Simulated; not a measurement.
# Relaxation around Mg on the Sr site in SrBr₂

Mg on the Sr site in SrBr₂, a crystal with space group Pnma: neutral, in a supercell of 48 atoms. The atoms were relaxed with PBEsol.

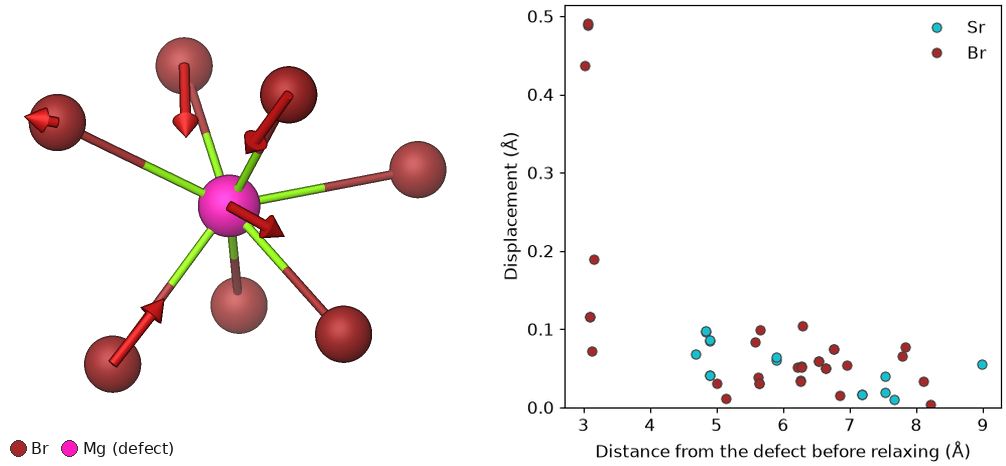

Left: the surroundings of the defect before relaxing, with arrows 3 times as long as the displacements. Right: how far each other atom moves.

The nearest neighbours of the Mg atom are seven Br. Some of them move toward it and others away: Br from 3.02–3.16 Å to 2.69–3.67 Å. Mg itself leaves the site's centre by 0.33 Å. The largest displacement of another atom is 0.49 Å; beyond 4.7 Å, half the shortest distance between a defect and its periodic image, no atom moves by more than 0.11 Å.

Run time: 55 s on 4 threads of Arm Neoverse V2, shared host (relaxation of atoms, PBEsol, Sr15MgBr32, 48 atoms, k-mesh 1×1×1, cutoff 420 eV).
